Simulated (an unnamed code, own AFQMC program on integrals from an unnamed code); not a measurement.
# The platinum atom (triplet): quantum Monte Carlo beside coupled cluster, def2-TZVP, part 2 of 2

unnamed code, Gaussian basis, and an in-house AFQMC program on its integrals; all values are calculated; def2-TZVP, frozen cores. Earlier steps stand in the parts before.

## 9. CCSDT(Q) on UHF

File in.yaml:

```yaml
crystal:
  periodic: [false, false, false]
  atoms:
    - {symbol: Pt, position_ang: [0.000000, 0.000000, 0.000000]}
basis:
  gaussian: {orbitals: def2-TZVP}
magnetization: {spin_polarized: true, initial_magnetization: 2}
correlation: {method: ccsdt_q, electrons: outside_noble_gas}
```

On the command line:

```bash
> dft run in.yaml --threads 1 --pin off --events-out ev --progress --plain --max-ram 24576MiB --backend cuda --devices 0, --max-vram 18GiB
```

The program printed (excerpt; [...] marks lines left out):

```text
Functional definition: HF
  name "HF"
  cite "Fock, Z. Phys. 61, 126 (1930) doi:10.1007/BF01340294"
  parent pbe
[...]
362 factors; integrals over basis functions are off by at most 2.0e-8 eV
[...]
mean field -3221.76263169 eV, -118.3975929255 hartree, gradient 4.4e-6 eV, S^2 2.003012; 20 other end points of the search recorded, 0 dependent functions left out
determinant -3221.76263169 eV, -118.3975929255 hartree, with singles and doubles -3227.89322316 eV, -118.6228880064 hartree
determinant -3221.75980151 eV, -118.3974889182 hartree, with singles and doubles -3227.88736523 eV, -118.6226727317 hartree
determinant -3221.41854786 eV, -118.3849480781 hartree, with singles and doubles -3227.48975524 eV, -118.6080608338 hartree
determinant -3221.37327258 eV, -118.3832842421 hartree, with singles and doubles -3227.62943311 eV, -118.6131939010 hartree
[...]
determinant -3221.75980151 eV, -118.3974889182 hartree, with singles and doubles -3227.88938980 eV, -118.6227471332 hartree
determinant -3221.41854786 eV, -118.3849480781 hartree, with singles and doubles -3227.48587944 eV, -118.6079184010 hartree
determinant -3221.37327258 eV, -118.3832842421 hartree, with singles and doubles -3227.86109090 eV, -118.6217071679 hartree
4 core orbitals not correlated: weight in the atoms' cores, before any rotation towards them, 1.000 or more for the frozen orbitals, at most 0.000 for the correlated occupied ones
reference -3221.76263169 eV, -118.3975929255 hartree; 6, 4 occupied and 30, 32 virtual orbitals, 362 factors
second order -6.28658980 eV of doubles, -0.00000000 eV of singles
cycle   1  -6.01119094 eV  change    2.8e-1 eV  update   6.1e-2
[...]
cycle  18  -6.25711205 eV  change   -1.4e-7 eV  update   6.4e-7
perturbative correction -0.00717086 eV, -0.0002635243 hartree
Total energy: -3228.02691461 eV, -118.6278010765 hartree
```

Run time: 32 s. Hardware: 1 × NVIDIA H100 80GB HBM3 with 1 thread of AMD EPYC 7R13 (Zen 3), shared host; peak host memory 1.6 GiB.

From the report: ⟨S²⟩ of the determinant 2.003 (pure triplet: 2.00); correlation -6.2643 eV; T1 0.012; largest double amplitude 0.03.

## 10. Phaseless AFQMC, CISD trial on UHF

It reads the integrals that the CCSD(T) run on this determinant wrote.

On the command line:

```bash
> afqmc ham --method phaseless --trial cisd --walkers 4000 --populations 20 --least-time 60 --time-step 0.005 --steps-per-block 50 --equilibration-blocks 40 --max-blocks 4000 --target-error 0.00011 --factor-cut 1e-05 --start spin_pure --seed 2797 --release-times 0.24,0.5,1,1.5 --release-step 0.02 --release-every 3 --taylor-order 6
```

The program printed:

```text
orbitals 36  electrons 6 4  factors 253 of 253
reference energy -118.39759292 Eh
CCSD correlation -0.22520016 Eh in 13 cycles, weight of the determinant in the CISD state 0.9276
energy of the start -118.622748 Eh
 block  time / (1/Eh)  mean weight  energy / Eh
     1     0.250  1.0001  -118.621026
     2     0.500  0.9999  -118.623090
     3     0.750  0.9998  -118.624351
     4     1.000  1.0000  -118.625688
     5     1.250  1.0000  -118.626054
     6     1.500  0.9998  -118.626648
     7     1.750  0.9999  -118.626606
     8     2.000  1.0000  -118.627327
     9     2.250  1.0001  -118.627110
    10     2.500  0.9999  -118.627050
    11     2.750  1.0000  -118.627895
    13     3.250  0.9999  -118.628310
    15     3.750  0.9999  -118.627960
    17     4.250  0.9997  -118.627197
    19     4.750  0.9997  -118.627635
    21     5.250  0.9999  -118.627431
    23     5.750  1.0001  -118.627945
    25     6.250  1.0000  -118.627737
    27     6.750  0.9997  -118.627698
    29     7.250  1.0001  -118.627910
    31     7.750  1.0000  -118.628168
    33     8.250  0.9999  -118.627644
    35     8.750  1.0000  -118.627413
    37     9.250  0.9997  -118.627427
    39     9.750  0.9998  -118.627711
    41    10.250  1.0001  -118.627485
    43    10.750  0.9995  -118.627059
    45    11.250  0.9999  -118.627763
    47    11.750  0.9999  -118.627337
    49    12.250  0.9999  -118.628060
    51    12.750  0.9999  -118.627719
    53    13.250  1.0003  -118.627772
    55    13.750  1.0001  -118.627895
    57    14.250  0.9998  -118.627000
    59    14.750  0.9996  -118.627494
    61    15.250  1.0003  -118.627710
    63    15.750  0.9998  -118.627392
    65    16.250  0.9998  -118.627879
    67    16.750  0.9996  -118.627361
    69    17.250  0.9999  -118.627784
    71    17.750  1.0000  -118.627539
    73    18.250  0.9998  -118.627348
    75    18.750  1.0004  -118.627492
    77    19.250  0.9997  -118.626759
    79    19.750  0.9998  -118.626923
    81    20.250  0.9997  -118.627278
    83    20.750  0.9996  -118.627286
    85    21.250  1.0001  -118.627074
    87    21.750  1.0003  -118.626538
    89    22.250  1.0002  -118.627825
error from the spread of 20 populations
released: time / (1/Eh)  energy / Eh  error  mean overlap
  0.24  -118.627441  0.000089  0.9990
  0.50  -118.627805  0.000214  0.9993
  1.00  -118.627661  0.000096  0.9980
  1.50  -118.627576  0.000095  1.0035
energy -118.627438 +/- 0.000080 Eh
```

Energy -3228.0170 ± 0.0022 eV. Caveats: constraint bias not in the error.

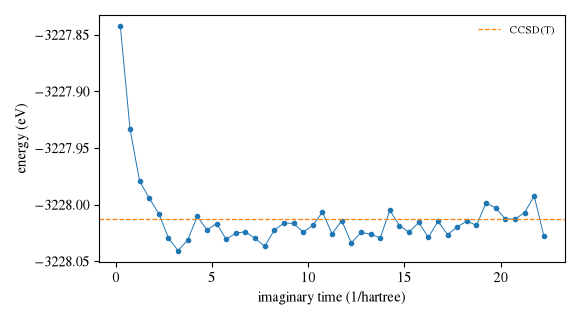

Block energies along the walk.

## 11. Phaseless AFQMC, single-determinant trial on UHF

It reads the integrals that the CCSD(T) run on this determinant wrote.

On the command line:

```bash
> afqmc ham --method phaseless --trial hf --walkers 4000 --populations 20 --least-time 40 --time-step 0.005 --steps-per-block 20 --equilibration-blocks 160 --max-blocks 4000 --target-error 0.00057 --factor-cut 1e-05 --start spin_pure --seed 1571 --taylor-order 6
```

The program printed:

```text
orbitals 36  electrons 6 4  factors 253 of 253
reference energy -118.39759292 Eh
CCSD correlation -0.22520016 Eh in 13 cycles, weight of the determinant in the CISD state 0.9276
energy of the start -118.397610 Eh
 block  time / (1/Eh)  mean weight  energy / Eh
     1     0.100  1.0015  -118.466002
     2     0.200  1.0014  -118.511969
     3     0.300  1.0020  -118.545026
     4     0.400  1.0020  -118.567724
     5     0.500  1.0014  -118.582671
     6     0.600  1.0010  -118.592438
     7     0.700  1.0009  -118.602020
     8     0.800  1.0008  -118.603278
     9     0.900  1.0004  -118.608339
    10     1.000  1.0005  -118.612588
    11     1.100  1.0004  -118.613426
    21     2.100  1.0003  -118.622367
    31     3.100  1.0001  -118.625564
    41     4.100  1.0003  -118.627990
    51     5.100  1.0005  -118.628609
    61     6.100  0.9999  -118.631926
    71     7.100  1.0000  -118.631370
    81     8.100  0.9999  -118.628076
    91     9.100  0.9996  -118.630649
   101    10.100  0.9996  -118.633250
   111    11.100  1.0005  -118.625577
   121    12.100  1.0005  -118.625081
   131    13.100  0.9999  -118.630637
   141    14.100  1.0001  -118.623696
   151    15.100  0.9999  -118.621430
   161    16.100  0.9999  -118.628510
   171    17.100  0.9994  -118.627587
   181    18.100  0.9999  -118.626845
   191    19.100  1.0000  -118.623249
   201    20.100  0.9996  -118.623568
   211    21.100  1.0002  -118.623506
   221    22.100  0.9999  -118.624091
   231    23.100  0.9997  -118.625959
   241    24.100  0.9996  -118.618923
   251    25.100  0.9999  -118.630395
   261    26.100  0.9997  -118.625226
   271    27.100  0.9996  -118.625243
   281    28.100  0.9998  -118.623872
   291    29.100  0.9994  -118.627782
   301    30.100  0.9996  -118.623135
   311    31.100  0.9999  -118.620468
   321    32.100  1.0000  -118.625243
   331    33.100  0.9999  -118.625886
   341    34.100  1.0003  -118.625974
   351    35.100  1.0001  -118.625525
   361    36.100  0.9995  -118.617924
   371    37.100  0.9998  -118.625438
   381    38.100  1.0001  -118.624770
   391    39.100  0.9998  -118.623983
   401    40.100  0.9998  -118.627911
   411    41.100  1.0002  -118.623303
error from the spread of 20 populations
energy -118.624994 +/- 0.000556 Eh
```

Hardware: 1 × NVIDIA H100 80GB HBM3 with 2 threads of AMD EPYC 7R13 (Zen 3), shared host.

Energy -3227.9505 ± 0.0151 eV. Caveats: constraint bias not in the error.

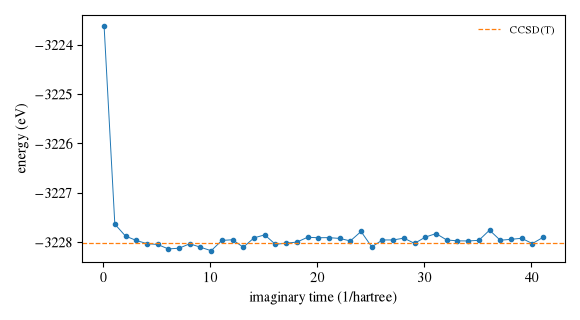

Block energies along the walk.

## 12. Free-projection AFQMC, CISD trial on UHF

It reads the integrals that the CCSD(T) run on this determinant wrote.

On the command line:

```bash
> afqmc ham --method free --trial cisd --walkers 4000 --time-step 0.03 --max-blocks 4000 --target-error 0.00023 --factor-cut 1e-05 --seed 7429 --times 0,0.21,0.42,0.81,1.2,1.8,2.4,3 --taylor-order 8
```

The program printed:

```text
orbitals 36  electrons 6 4  factors 253 of 253
reference energy -118.39759292 Eh
CCSD correlation -0.22520016 Eh in 13 cycles, weight of the determinant in the CISD state 0.9276
repeat  energy at the last time / Eh  error
    10  -118.627848  0.000094
    20  -118.627723  0.000073
    30  -118.627742  0.000060
time / (1/Eh)  energy / Eh  error  mean overlap
  0.00  -118.622748  0.000027  1.0779
  0.21  -118.625228  0.000034  1.0777
  0.42  -118.626255  0.000028  1.0785
  0.81  -118.627010  0.000041  1.0811
  1.20  -118.627350  0.000049  1.0814
  1.80  -118.627571  0.000051  1.0843
  2.40  -118.627632  0.000050  1.0877
  3.00  -118.627757  0.000060  1.0904
energy -118.627757 +/- 0.000060 Eh
```

Energy -3228.0257 ± 0.0016 eV. Caveats: remainder of the start not in the error.

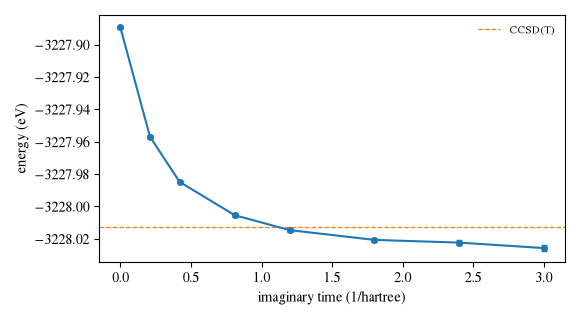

Energy against projection time, with error bars.

## 13. AFQMC on the ladder

On the UHF determinant, counted from CCSDT(Q) (a yardstick, not exact):

```tsv
level	energy (eV)	from CCSDT(Q) (kJ/mol)	statistical error (kJ/mol)
HF	-3221.7626	+604.4	
MP2	-3228.0492	-2.2	
CCSD	-3227.8906	+13.1	
CCSD(T)	-3228.0128	+1.4	
CCSDT(Q)	-3228.0269	0.0	
Phaseless AFQMC, CISD trial, step 0.005, 4000 walkers	-3228.0170	+1.0	0.2
Phaseless AFQMC, single-determinant trial, step 0.005, 4000 walkers	-3227.9505	+7.4	1.5
Free-projection AFQMC, CISD trial, step 0.03, 4000 walkers	-3228.0257	+0.1	0.2
```

The functionals' totals stand on their own zeros and serve differences with other points: PBE -3246.362 eV; r2SCAN -3246.477 eV; PBE0 -3245.092 eV; B3LYP -3246.602 eV; wB97M-V -3242.798 eV; B2PLYP -3238.987 eV.

## 14. Results

What follows sums up all 2 parts.

| quantity | value |
| --- | --- |
| CCSD(T) on UHF from CCSDT(Q) | +1.4 kJ/mol |
| Phaseless AFQMC, CISD trial on UHF from CCSDT(Q) | +1.0 ± 0.2 kJ/mol |
| Phaseless AFQMC, single-determinant trial on UHF from CCSDT(Q) | +7.4 ± 1.5 kJ/mol |
| Free-projection AFQMC, CISD trial on UHF from CCSDT(Q) | +0.1 ± 0.2 kJ/mol |

On UHF the phaseless walk with the CISD trial lies +1.0 kJ/mol from CCSDT(Q), 5 times its error bar. A single-determinant trial moves the result by +6.4 kJ/mol. Free projection has no constraint; at the last time it gives +0.1 ± 0.2 kJ/mol, and from a start that isn't spin pure other spins can mix in. Error bars are statistical and leave out the constraint, the time step and what remains of the start. Pt carries a core potential, and spin-orbit coupling is left out.
